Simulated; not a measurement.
# AlBrH₆Si₂: a spread of methods and bases, part 2 of 2

Gaussian basis; the settings change from run to run.

## 7. B97/aug-cc-pVDZ

This run has unrestricted orbitals, a grid of angular degree 23.

File in.yaml:

```yaml
crystal:
  periodic: [false, false, false]
  atoms:
    - {symbol: Al, position_ang: [-1.704616, 1.500846, 0.400479]}
    - {symbol: Si, position_ang: [0.110403, 0.363573, -0.711589]}
    - {symbol: Si, position_ang: [1.656532, -1.099797, 0.254317]}
    - {symbol: Br, position_ang: [-1.918254, -0.887318, -0.672994]}
    - {symbol: H, position_ang: [-2.600900, 2.473019, -0.466234]}
    - {symbol: H, position_ang: [-1.811934, 1.302899, 1.965548]}
    - {symbol: H, position_ang: [0.377585, 0.496210, -2.172214]}
    - {symbol: H, position_ang: [1.776732, -2.352715, -0.536698]}
    - {symbol: H, position_ang: [1.214040, -1.420559, 1.635201]}
    - {symbol: H, position_ang: [2.983511, -0.427358, 0.307084]}
basis:
  gaussian: {orbitals: aug-cc-pVDZ, final_grid: {core_spheres: 8, valence_spheres: 7, degree: 23}}
magnetization: {spin_polarized: true, initial_magnetization: 0}
hamiltonian: {xc: {name: B97}}
output: {forces: true}
```

Run with:

```bash
> dft run in.yaml --threads 4 --pin off --events-out ev --progress --plain --max-ram 10444MiB
```

Standard output, shortened:

```text
Functional definition: B97
  name "B97"
  cite "Becke, J. Chem. Phys. 107, 8554 (1997) doi:10.1063/1.475007"
[...]
      + integral(e_c_pw_opposite_spin*poly(b97_u_opposite, cos0, cos1, cos2))
1724 factors; integrals over basis functions are off by at most 8.6e-4 eV
[...]
mean field -92489.83714977 eV, -3398.9388233908 hartree, gradient 1.2e-5 eV, S^2 0.000000; 0 other end points of the search recorded, 0 dependent functions left out
[...]
reference -92489.83720588 eV, -3398.9388254527 hartree; 41, 41 occupied and 130, 130 virtual orbitals, 1724 factors
Total energy: -92489.83720588 eV, -3398.9388254527 hartree
Atom 0 at    -1.704616     1.500846     0.400479 Å, force    -0.081325     0.276040     0.146726 eV/Å
Atom 1 at     0.110403     0.363573    -0.711589 Å, force     0.263072     0.250096    -0.005789 eV/Å
Atom 2 at     1.656532    -1.099797     0.254317 Å, force     0.065003    -0.048208     0.025889 eV/Å
Atom 3 at    -1.918254    -0.887318    -0.672994 Å, force    -0.377423    -0.427878    -0.104506 eV/Å
Atom 4 at    -2.600900     2.473019    -0.466234 Å, force    -0.048768     0.059207    -0.052288 eV/Å
Atom 5 at    -1.811934     1.302899     1.965548 Å, force    -0.003388    -0.009060     0.091798 eV/Å
Atom 6 at     0.377585     0.496210    -2.172214 Å, force     0.035090     0.022688    -0.189113 eV/Å
Atom 7 at     1.776732    -2.352715    -0.536698 Å, force     0.019557    -0.163726    -0.100109 eV/Å
Atom 8 at     1.214040    -1.420559     1.635201 Å, force    -0.049298    -0.043868     0.179751 eV/Å
Atom 9 at     2.983511    -0.427358     0.307084 Å, force     0.177479     0.084710     0.007641 eV/Å
Dipole moment:     0.310626     0.003061    -0.055405 e Å
```

Run time: 4.1 s. Hardware: 4 threads of Intel Xeon Platinum 8488C, shared host; peak memory 0.84 GiB.

Largest force 0.580 eV/Å, dipole 1.52 D, ⟨S²⟩ 0.000.

## 8. B97M-V/cc-pVTZ

Set apart from the defaults: multiplicity 3, atoms shaken by 0.15 Å, density fitting with cc-pVTZ-jkfit.

File in.yaml:

```yaml
crystal:
  periodic: [false, false, false]
  atoms:
    - {symbol: Al, position_ang: [-1.723722, 1.479819, 0.293470]}
    - {symbol: Si, position_ang: [0.092360, 0.275464, -0.430288]}
    - {symbol: Si, position_ang: [1.870066, -1.052782, 0.255179]}
    - {symbol: Br, position_ang: [-1.825824, -1.109581, -0.604908]}
    - {symbol: H, position_ang: [-2.620192, 2.692352, -0.293555]}
    - {symbol: H, position_ang: [-1.787234, 1.181115, 2.049672]}
    - {symbol: H, position_ang: [0.269550, 0.301276, -2.048081]}
    - {symbol: H, position_ang: [1.944436, -2.425852, -0.719454]}
    - {symbol: H, position_ang: [1.293694, -1.151498, 1.714434]}
    - {symbol: H, position_ang: [3.190806, -0.621203, 0.226471]}
basis:
  gaussian: {orbitals: cc-pVTZ, fitting: {mean_field: cc-pVTZ-jkfit}}
magnetization: {spin_polarized: true, initial_magnetization: 2}
hamiltonian: {xc: {name: B97M-V}}
output: {forces: true}
```

Launched as before.

Standard output, shortened:

```text
Functional definition: B97M-V
  name "B97M-V"
  cite "Mardirossian & Head-Gordon, J. Chem. Phys. 142, 074111 (2015) doi:10.1063/1.4907719"
  cite "Becke, J. Chem. Phys. 107, 8554 (1997) doi:10.1063/1.475007"
  cite "Vydrov & Van Voorhis, J. Chem. Phys. 133, 244103 (2010) doi:10.1063/1.3521275"
  # Of w^i u^j: cxij and so on, Table III.
[...]
  gx(w, u) = cx00 + cx01*u + cx02*u^2 + (cx10 + cx11*u)*w
  gss(w, u) = css00 + css02*u^2 + css10*w + (css32*w^3 + css42*w^4)*u^2
  gos(w, u) = cos00 + cos01*u + cos03*u^3 + cos10*w + cos32*w^3*u^2
[...]
      + integral(e_c_pw_mod_opposite_spin*gos(b97_w_opposite, b97_u_opposite)) + vv10(b, c)
750 factors; integrals over basis functions are off by at most 7.6e-1 eV
[...]
mean field -92476.11023193 eV, -3398.4343684647 hartree, gradient 1.4e-5 eV, S^2 2.007809; 8 other end points of the search recorded, 0 dependent functions left out
[...]
Atom 0 at    -1.723722     1.479819     0.293470 Å, force    -2.206197     0.992215     2.216420 eV/Å
Atom 1 at     0.092360     0.275464    -0.430288 Å, force     3.517299    -0.478080    -3.132100 eV/Å
Atom 2 at     1.870066    -1.052782     0.255179 Å, force    -2.720030    -1.849868     0.515204 eV/Å
Atom 3 at    -1.825824    -1.109581    -0.604908 Å, force    -1.416099    -1.013907    -0.040307 eV/Å
Atom 4 at    -2.620192     2.692352    -0.293555 Å, force     0.495931    -0.418758    -0.014787 eV/Å
Atom 5 at    -1.787234     1.181115     2.049672 Å, force     0.346092     0.311977    -1.426470 eV/Å
Atom 6 at     0.269550     0.301276    -2.048081 Å, force    -0.296214     0.567779     1.484494 eV/Å
Atom 7 at     1.944436    -2.425852    -0.719454 Å, force    -0.309073     1.389530     1.192131 eV/Å
Atom 8 at     1.293694    -1.151498     1.714434 Å, force     0.866202    -0.449007    -0.828217 eV/Å
Atom 9 at     3.190806    -0.621203     0.226471 Å, force     1.722089     0.948119     0.033631 eV/Å
Dipole moment:     0.107012     0.055720     0.004436 e Å
```

Wall time 25 s (4 threads of Intel Xeon Platinum 8488C, shared host); peak memory 0.79 GiB.

Largest force 4.734 eV/Å, dipole 0.58 D, ⟨S²⟩ 2.008.

## 9. r2SCANh/def2-mTZVP

Options: multiplicity 3, a point charge of 1.00 e beside it, D4 dispersion.

File in.yaml:

```yaml
crystal:
  periodic: [false, false, false]
  atoms:
    - {symbol: Al, position_ang: [-1.704616, 1.500846, 0.400479]}
    - {symbol: Si, position_ang: [0.110403, 0.363573, -0.711589]}
    - {symbol: Si, position_ang: [1.656532, -1.099797, 0.254317]}
    - {symbol: Br, position_ang: [-1.918254, -0.887318, -0.672994]}
    - {symbol: H, position_ang: [-2.600900, 2.473019, -0.466234]}
    - {symbol: H, position_ang: [-1.811934, 1.302899, 1.965548]}
    - {symbol: H, position_ang: [0.377585, 0.496210, -2.172214]}
    - {symbol: H, position_ang: [1.776732, -2.352715, -0.536698]}
    - {symbol: H, position_ang: [1.214040, -1.420559, 1.635201]}
    - {symbol: H, position_ang: [2.983511, -0.427358, 0.307084]}
basis:
  gaussian: {orbitals: def2-mTZVP, point_charges: [{charge: 1.00, position_ang: [6.132, 0.250, 0.907]}]}
magnetization: {spin_polarized: true, initial_magnetization: 2}
hamiltonian: {xc: {name: r2SCANh}, dispersion: d4}
output: {forces: true}
```

The command is unchanged.

Standard output, shortened:

```text
Functional definition: r2SCANh
  name "r2SCANh"
  cite "Bursch, Neugebauer, Ehlert & Grimme, J. Chem. Phys. 156, 134105 (2022) doi:10.1063/5.0086040"
  cite "Furness, Kaplan, Ning, Perdew & Sun, J. Phys. Chem. Lett. 11, 8208 (2020) doi:10.1021/acs.jpclett.0c02405"
  cite "Furness, Kaplan, Ning, Perdew & Sun, J. Phys. Chem. Lett. 11, 9248 (2020) doi:10.1021/acs.jpclett.0c03077"
  parent r2scan
[...]
1095 factors; integrals over basis functions are off by at most 7.4e-4 eV
[...]
mean field -92490.61260232 eV, -3398.9673207462 hartree, gradient 2.0e-5 eV, S^2 2.008547; 0 other end points of the search recorded, 0 dependent functions left out
[...]
reference -92490.61261990 eV, -3398.9673213926 hartree; 42, 40 occupied and 78, 80 virtual orbitals, 1095 factors
Total energy: -92490.68560656 eV, -3398.9700036028 hartree
Atom 0 at    -1.704616     1.500846     0.400479 Å, force    -1.815768    -0.173360     0.475744 eV/Å
Atom 1 at     0.110403     0.363573    -0.711589 Å, force     3.701485    -0.024220    -0.908681 eV/Å
Atom 2 at     1.656532    -1.099797     0.254317 Å, force    -0.904149     0.611905     0.139766 eV/Å
Atom 3 at    -1.918254    -0.887318    -0.672994 Å, force    -2.067250    -0.733110     0.161749 eV/Å
Atom 4 at    -2.600900     2.473019    -0.466234 Å, force     0.355901     0.107213    -0.070407 eV/Å
Atom 5 at    -1.811934     1.302899     1.965548 Å, force     0.373641     0.081223    -0.036294 eV/Å
Atom 6 at     0.377585     0.496210    -2.172214 Å, force    -0.335765     0.298088     0.159291 eV/Å
Atom 7 at     1.776732    -2.352715    -0.536698 Å, force     0.111129     0.024267    -0.071030 eV/Å
Atom 8 at     1.214040    -1.420559     1.635201 Å, force     0.213679    -0.011562     0.062571 eV/Å
Atom 9 at     2.983511    -0.427358     0.307084 Å, force     0.525326    -0.158383     0.126546 eV/Å
Dipole moment:    -0.477255     0.167638     0.052069 e Å
```

Wall time 4.6 s (4 threads of Intel Xeon Platinum 8488C, shared host); peak memory 0.5 GiB.

Largest force 3.811 eV/Å, dipole 2.44 D, ⟨S²⟩ 2.009.

## 10. PBE/STO-3G

Options: charge -1, multiplicity 2, restricted open-shell orbitals, D3(BJ) dispersion, the search for lower states set to light.

Changes to in.yaml since step 9:

```diff
@@ -14,5 +14,7 @@
 basis:
-  gaussian: {orbitals: def2-mTZVP, point_charges: [{charge: 1.00, position_ang: [6.132, 0.250, 0.907]}]}
-magnetization: {spin_polarized: true, initial_magnetization: 2}
-hamiltonian: {xc: {name: r2SCANh}, dispersion: d4}
+  gaussian: {orbitals: STO-3G}
+total_charge: -1
+magnetization: {spin_polarized: false, initial_magnetization: 1}
+hamiltonian: {xc: {name: PBE}, dispersion: d3bj}
+scf: {lower_state_search: light}
 output: {forces: true}
```

Launched as before.

Standard output, shortened:

```text
Functional definition: PBE
  name "PBE"
  cite "Perdew, Burke & Ernzerhof, Phys. Rev. Lett. 77, 3865 (1996) doi:10.1103/PhysRevLett.77.3865"
  parent pbe
[...]
545 factors; integrals over basis functions are off by at most 4.2e-5 eV
[...]
mean field -91438.16348806 eV, -3360.2905291730 hartree, gradient 1.8e-5 eV, S^2 0.750000; 4 other end points of the search recorded, 0 dependent functions left out
[...]
reference -91438.16351133 eV, -3360.2905300279 hartree; 42, 41 occupied and 9, 10 virtual orbitals, 545 factors
Total energy: -91438.44190701 eV, -3360.3007608805 hartree
Atom 0 at    -1.704616     1.500846     0.400479 Å, force     1.302481    -1.479925    -1.147562 eV/Å
Atom 1 at     0.110403     0.363573    -0.711589 Å, force     4.711370     3.815187     1.414822 eV/Å
Atom 2 at     1.656532    -1.099797     0.254317 Å, force    -2.511718     1.035309    -1.185817 eV/Å
Atom 3 at    -1.918254    -0.887318    -0.672994 Å, force    -3.707762    -1.585159     0.345175 eV/Å
Atom 4 at    -2.600900     2.473019    -0.466234 Å, force    -0.014626    -0.511225     0.829937 eV/Å
Atom 5 at    -1.811934     1.302899     1.965548 Å, force    -0.519342     0.270527    -0.830312 eV/Å
Atom 6 at     0.377585     0.496210    -2.172214 Å, force    -0.549223    -0.713653     0.222313 eV/Å
Atom 7 at     1.776732    -2.352715    -0.536698 Å, force     0.736014    -0.076171     0.544912 eV/Å
Atom 8 at     1.214040    -1.420559     1.635201 Å, force     0.703801    -0.104960    -0.343298 eV/Å
Atom 9 at     2.983511    -0.427358     0.307084 Å, force    -0.150996    -0.649928     0.149829 eV/Å
Dipole moment:    -0.161963    -0.270283     0.004384 e Å
```

Run time: 1.1 s. Hardware: 4 threads of Intel Xeon Platinum 8488C, shared host.

Largest force 6.225 eV/Å.

## 11. All runs side by side

| level | charge | multiplicity | geometry | functions | energy (eV) | time |
| --- | --- | --- | --- | --- | --- | --- |
| B97/def2-mTZVP | 0 | 1 | relaxed | 120 | -92490.633 | 3.1 s |
| r2SCANh/pcseg-2 | 0 | 1 | relaxed | 229 | -92496.319 | 14 s |
| B3LYP/def2-TZVP | 0 | 1 | relaxed | 195 | -92500.877 | 2.5 s |
| B3LYP/def2-SVP | 0 | 1 | shaken, point charge | 116 | -92482.888 | 2.6 s |
| rPW86-PBE/def2-TZVP | 0 | 1 | relaxed | 195 | -93249.659 | 16 s |
| B97/aug-cc-pVDZ | 0 | 1 | relaxed | 171 | -92489.837 | 4.1 s |
| B97M-V/cc-pVTZ | 0 | 3 | shaken | 229 | -92476.110 | 25 s |
| r2SCANh/def2-mTZVP | 0 | 3 | relaxed, point charge | 120 | -92490.686 | 4.6 s |
| PBE/STO-3G | -1 | 2 | relaxed | 51 | -91438.442 | 1.1 s |

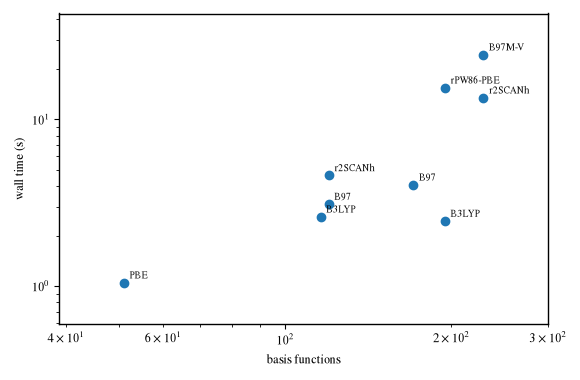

Wall time against the number of basis functions (shared host).

## 12. Results

This closing draws on all 2 parts.

| quantity | value |
| --- | --- |
| runs | 9 |
| quickest | PBE/STO-3G, 1.1 s |
| slowest | B97M-V/cc-pVTZ, 25 s |
| spread of total energies, same state and geometry | 759.8 eV |
| dipole, same state and geometry | 1.36 to 1.52 D |

In words: Run time spans a factor of 23, from PBE/STO-3G to B97M-V/cc-pVTZ. The jobs differ in tasks and options as well as level. The totals spread over 760 eV; they can't be compared across methods or bases. Some of these runs are scalar-relativistic and others not, which shifts the totals of all-electron atoms past neon by several eV an atom and more; core potentials, where a basis has them, take the core out of the total altogether. At the PBE0-D4/def2-TZVP geometry and in the same state, the sound runs without point charges leave forces up to 0.58 eV/Å (B97/aug-cc-pVDZ). At that geometry and state the dipole changes by 11 % between the lowest and highest value.
